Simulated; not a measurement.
# CH₆AlNSi: one molecule under many settings

How do the results and run time of CH₆AlNSi respond when the settings are drawn wide?

The runs use an electronic-structure code, Gaussian basis; the settings change from run to run.

## (1) The relaxed structure

The structure was relaxed beforehand with PBE0-D4 in a triple-zeta def2 set.

SMILES `C=[N][AlH][SiH3]`, 10 atoms, charge 0, spin multiplicity 1.

Atoms are counted from 1 here; the program's logs count them from 0.

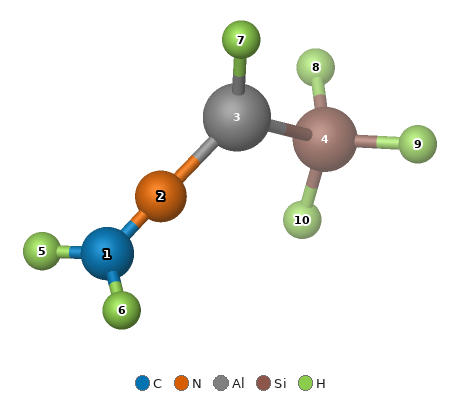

The geometry (carbon blue, nitrogen orange, aluminium grey, silicon brown, hydrogen green); atoms are numbered from 1 in the order of the file.

## (2) BLYP/def2-mTZVP

Set apart from the defaults: charge +1, multiplicity 2, D3(BJ) with three-body dispersion.

in.yaml

```yaml
crystal:
  periodic: [false, false, false]
  atoms:
    - {symbol: C, position_ang: [-1.724393, 1.683536, -0.733561]}
    - {symbol: N, position_ang: [-0.600826, 1.214367, -0.484652]}
    - {symbol: Al, position_ang: [0.958760, 0.509251, -0.125878]}
    - {symbol: Si, position_ang: [0.932380, -1.787068, 0.715136]}
    - {symbol: H, position_ang: [-2.198696, 1.587559, -1.722128]}
    - {symbol: H, position_ang: [-2.316948, 2.226951, 0.018151]}
    - {symbol: H, position_ang: [2.227712, 1.421703, -0.377843]}
    - {symbol: H, position_ang: [1.709671, -2.701618, -0.171076]}
    - {symbol: H, position_ang: [1.548374, -1.878702, 2.070821]}
    - {symbol: H, position_ang: [-0.452934, -2.326979, 0.813931]}
basis:
  gaussian: {orbitals: def2-mTZVP}
total_charge: 1
magnetization: {spin_polarized: true, initial_magnetization: 1}
hamiltonian: {xc: {name: BLYP}, dispersion: d3bjatm}
output: {forces: true}
```

On the command line:

```bash
dft run in.yaml --threads 2 --pin off --events-out ev --progress --plain --max-ram 4352MiB
```

The program printed (excerpt; [...] marks lines left out):

```text
Functional definition: BLYP
  name "BLYP"
  cite "Becke, Phys. Rev. A 38, 3098 (1988) doi:10.1103/PhysRevA.38.3098"
  cite "Lee, Yang & Parr, Phys. Rev. B 37, 785 (1988) doi:10.1103/PhysRevB.37.785"
[...]
1031 factors; their error is unknown
[...]
mean field -17090.10321887 eV, -628.0497092053 hartree, gradient 2.6e-5 eV, S^2 0.755739; 5 other end points of the search recorded, 0 dependent functions left out
[...]
reference -17090.10362800 eV, -628.0497242405 hartree; 23, 22 occupied and 77, 78 virtual orbitals, 1031 factors
Total energy: -17090.50740279 eV, -628.0645626905 hartree
Atom 0 at    -1.724393     1.683536    -0.733561 Å, force    -0.147262    -0.005884    -0.251095 eV/Å
Atom 1 at    -0.600826     1.214367    -0.484652 Å, force    -1.682396     0.833766    -0.097610 eV/Å
Atom 2 at     0.958760     0.509251    -0.125878 Å, force     2.030951    -0.516484     0.240002 eV/Å
Atom 3 at     0.932380    -1.787068     0.715136 Å, force     0.032030    -1.413353     0.143893 eV/Å
Atom 4 at    -2.198696     1.587559    -1.722128 Å, force    -0.205175    -0.294034    -0.125660 eV/Å
Atom 5 at    -2.316948     2.226951     0.018151 Å, force     0.073361     0.371562     0.125533 eV/Å
Atom 6 at     2.227712     1.421703    -0.377843 Å, force    -0.051380     0.082262     0.174134 eV/Å
Atom 7 at     1.709671    -2.701618    -0.171076 Å, force     0.022505     0.232119    -0.142899 eV/Å
Atom 8 at     1.548374    -1.878702     2.070821 Å, force     0.088680     0.428865     0.049097 eV/Å
Atom 9 at    -0.452934    -2.326979     0.813931 Å, force    -0.161314     0.281180    -0.115395 eV/Å
Dipole moment:    -0.580077     0.646551    -0.246027 e Å
```

Wall time 6 s (2 threads of Intel Xeon 6975P-C, shared host).

Largest force 2.109 eV/Å, ⟨S²⟩ 0.756.

## (3) PBE0/def2-mTZVP

Set apart from the defaults: multiplicity 3, a grid of angular degree 23, a point charge of 2.00 e beside it, the search for lower states set to light.

Edit in.yaml of step 2 so:

```diff
@@ -14,6 +14,5 @@
 basis:
-  gaussian: {orbitals: def2-mTZVP}
-total_charge: 1
-magnetization: {spin_polarized: true, initial_magnetization: 1}
-hamiltonian: {xc: {name: BLYP}, dispersion: d3bjatm}
-output: {forces: true}
+  gaussian: {orbitals: def2-mTZVP, final_grid: {core_spheres: 8, valence_spheres: 7, degree: 23}, point_charges: [{charge: 2.00, position_ang: [5.889, -0.903, -0.459]}]}
+magnetization: {spin_polarized: true, initial_magnetization: 2}
+hamiltonian: {xc: {name: PBE0}}
+scf: {lower_state_search: light}
```

Launched as before.

The program printed (excerpt; [...] marks lines left out):

```text
Functional definition: PBE0
  name "PBE0"
  cite "Adamo & Barone, J. Chem. Phys. 110, 6158 (1999) doi:10.1063/1.478522"
  cite "Perdew, Burke & Ernzerhof, Phys. Rev. Lett. 77, 3865 (1996) doi:10.1103/PhysRevLett.77.3865"
  parent pbe
[...]
924 factors; integrals over basis functions are off by at most 1.0e-3 eV
[...]
mean field -17087.34525989 eV, -627.9483560823 hartree, gradient 1.6e-5 eV, S^2 2.007858; 3 other end points of the search recorded, 0 dependent functions left out
reference -17087.34530639 eV, -627.9483577910 hartree; 24, 22 occupied and 76, 78 virtual orbitals, 924 factors
Total energy: -17087.34530639 eV, -627.9483577910 hartree
```

It took 4.5 s on 2 threads of Intel Xeon 6975P-C, shared host.

⟨S²⟩ 2.008.

## (4) BHLYP/cc-pVTZ-DK

Set apart from the defaults: charge -1, multiplicity 2, restricted open-shell orbitals, atoms shaken by 0.15 Å, D4 dispersion, high accuracy.

in.yaml

```yaml
crystal:
  periodic: [false, false, false]
  atoms:
    - {symbol: C, position_ang: [-1.588366, 1.591098, -0.726384]}
    - {symbol: N, position_ang: [-0.537015, 1.215230, -0.480567]}
    - {symbol: Al, position_ang: [0.831824, 0.470886, -0.074510]}
    - {symbol: Si, position_ang: [1.064290, -1.647429, 0.734645]}
    - {symbol: H, position_ang: [-2.216867, 1.856800, -1.542467]}
    - {symbol: H, position_ang: [-2.327285, 2.117919, -0.151014]}
    - {symbol: H, position_ang: [1.925726, 1.327972, -0.386854]}
    - {symbol: H, position_ang: [1.456866, -2.638480, -0.293313]}
    - {symbol: H, position_ang: [1.241107, -1.980038, 2.092739]}
    - {symbol: H, position_ang: [-0.330211, -2.555682, 0.675746]}
basis:
  gaussian: {orbitals: cc-pVTZ-DK}
total_charge: -1
magnetization: {spin_polarized: false, initial_magnetization: 1}
hamiltonian: {xc: {name: BHLYP}, dispersion: d4}
accuracy: high
```

The command is unchanged.

The program printed (excerpt; [...] marks lines left out):

```text
Functional definition: BHLYP
  name "BHLYP"
  cite "Becke, J. Chem. Phys. 98, 1372 (1993) doi:10.1063/1.464304"
  cite "Becke, Phys. Rev. A 38, 3098 (1988) doi:10.1103/PhysRevA.38.3098"
  cite "Lee, Yang & Parr, Phys. Rev. B 37, 785 (1988) doi:10.1103/PhysRevB.37.785"
[...]
3734 factors; integrals over basis functions are off by at most 2.0e-8 eV
[...]
mean field -17125.04891456 eV, -629.3339398349 hartree, gradient 7.6e-8 eV, S^2 0.750000; 6 other end points of the search recorded, 0 dependent functions left out
reference -17125.04894697 eV, -629.3339410259 hartree; 24, 23 occupied and 188, 189 virtual orbitals, 3734 factors
Total energy: -17125.34865550 eV, -629.3449551113 hartree
Relativity: scalar
```

Wall time 40 s (2 threads of Intel Xeon 6975P-C, shared host); peak memory 1.4 GiB.

## (5) r2SCANh/cc-pVTZ

This run has atoms shaken by 0.08 Å.

in.yaml

```yaml
crystal:
  periodic: [false, false, false]
  atoms:
    - {symbol: C, position_ang: [-1.811830, 1.698327, -0.770568]}
    - {symbol: N, position_ang: [-0.746315, 1.149130, -0.512780]}
    - {symbol: Al, position_ang: [0.949212, 0.509607, -0.114314]}
    - {symbol: Si, position_ang: [0.849457, -1.853360, 0.641093]}
    - {symbol: H, position_ang: [-2.234697, 1.524062, -1.781884]}
    - {symbol: H, position_ang: [-2.264289, 2.341020, -0.085002]}
    - {symbol: H, position_ang: [2.136879, 1.273435, -0.375639]}
    - {symbol: H, position_ang: [1.636824, -2.592033, -0.207022]}
    - {symbol: H, position_ang: [1.572767, -1.790683, 2.008820]}
    - {symbol: H, position_ang: [-0.443390, -2.468514, 0.786982]}
basis:
  gaussian: {orbitals: cc-pVTZ}
hamiltonian: {xc: {name: r2SCANh}}
output: {forces: true}
```

Launched as before.

The program printed (excerpt; [...] marks lines left out):

```text
Functional definition: r2SCANh
  name "r2SCANh"
  cite "Bursch, Neugebauer, Ehlert & Grimme, J. Chem. Phys. 156, 134105 (2022) doi:10.1063/5.0086040"
  cite "Furness, Kaplan, Ning, Perdew & Sun, J. Phys. Chem. Lett. 11, 8208 (2020) doi:10.1021/acs.jpclett.0c02405"
  cite "Furness, Kaplan, Ning, Perdew & Sun, J. Phys. Chem. Lett. 11, 9248 (2020) doi:10.1021/acs.jpclett.0c03077"
  parent r2scan
[...]
1247 factors; their error is unknown
[...]
mean field -17096.38702270 eV, -628.2806347368 hartree, gradient 7.4e-5 eV, S^2 0.000000; 0 other end points of the search recorded, 0 dependent functions left out
[...]
reference -17096.38703705 eV, -628.2806352643 hartree; 23, 23 occupied and 189, 189 virtual orbitals, 1247 factors
Total energy: -17096.38703705 eV, -628.2806352643 hartree
Atom 0 at    -1.811830     1.698327    -0.770568 Å, force     0.107057    -0.826667    -2.059331 eV/Å
Atom 1 at    -0.746315     1.149130    -0.512780 Å, force     3.626604    -1.065783     0.861746 eV/Å
Atom 2 at     0.949212     0.509607    -0.114314 Å, force    -4.288123    -1.507163     0.125914 eV/Å
Atom 3 at     0.849457    -1.853360     0.641093 Å, force     0.055684     2.528486     2.154790 eV/Å
Atom 4 at    -2.234697     1.524062    -1.781884 Å, force    -0.472390     0.395896     0.441931 eV/Å
Atom 5 at    -2.264289     2.341020    -0.085002 Å, force    -1.316744     1.174250     1.070493 eV/Å
Atom 6 at     2.136879     1.273435    -0.375639 Å, force     2.059800     1.549080    -0.498127 eV/Å
Atom 7 at     1.636824    -2.592033    -0.207022 Å, force     1.495986    -1.596666    -1.561470 eV/Å
Atom 8 at     1.572767    -1.790683     2.008820 Å, force    -0.444953    -0.307803    -0.660307 eV/Å
Atom 9 at    -0.443390    -2.468514     0.786982 Å, force    -0.822920    -0.343629     0.124361 eV/Å
Dipole moment:    -0.166975     0.243141    -0.092973 e Å
```

Wall time 4.9 s (2 threads of Intel Xeon 6975P-C, shared host); peak memory 0.52 GiB.

Largest force 4.547 eV/Å, dipole 1.49 D.

## (6) wB97X/cc-pVTZ

Set apart from the defaults: the search for lower states set to light.

in.yaml

```yaml
crystal:
  periodic: [false, false, false]
  atoms:
    - {symbol: C, position_ang: [-1.724393, 1.683536, -0.733561]}
    - {symbol: N, position_ang: [-0.600826, 1.214367, -0.484652]}
    - {symbol: Al, position_ang: [0.958760, 0.509251, -0.125878]}
    - {symbol: Si, position_ang: [0.932380, -1.787068, 0.715136]}
    - {symbol: H, position_ang: [-2.198696, 1.587559, -1.722128]}
    - {symbol: H, position_ang: [-2.316948, 2.226951, 0.018151]}
    - {symbol: H, position_ang: [2.227712, 1.421703, -0.377843]}
    - {symbol: H, position_ang: [1.709671, -2.701618, -0.171076]}
    - {symbol: H, position_ang: [1.548374, -1.878702, 2.070821]}
    - {symbol: H, position_ang: [-0.452934, -2.326979, 0.813931]}
basis:
  gaussian: {orbitals: cc-pVTZ}
hamiltonian: {xc: {name: wB97X}}
scf: {lower_state_search: light}
```

Same command.

The program printed (excerpt; [...] marks lines left out):

```text
Functional definition: wB97X
  name "wB97X"
  cite "Chai & Head-Gordon, J. Chem. Phys. 128, 084106 (2008) doi:10.1063/1.2834918"
  cite "Becke, J. Chem. Phys. 107, 8554 (1997) doi:10.1063/1.475007"
[...]
  # The coefficients of nought are those of the uniform gas.
[...]
      + exact_x_lr(omega)
[...]
      + integral(e_c_pw_opposite_spin*poly(b97_u_opposite, 1, cos1, cos2, cos3, cos4))
1256 factors; their error is unknown
307 factors; integrals over basis functions are off by at most 1.2e-5 eV
[...]
mean field -17099.30399378 eV, -628.3878314468 hartree, gradient 2.7e-5 eV, S^2 0.000000; 0 other end points of the search recorded, 0 dependent functions left out
reference -17099.30395065 eV, -628.3878298619 hartree; 23, 23 occupied and 189, 189 virtual orbitals, 1256 factors
Total energy: -17099.30395065 eV, -628.3878298619 hartree
```

It took 5.5 s on 2 threads of Intel Xeon 6975P-C, shared host; peak memory 0.47 GiB.

[end of part 1 of 2]
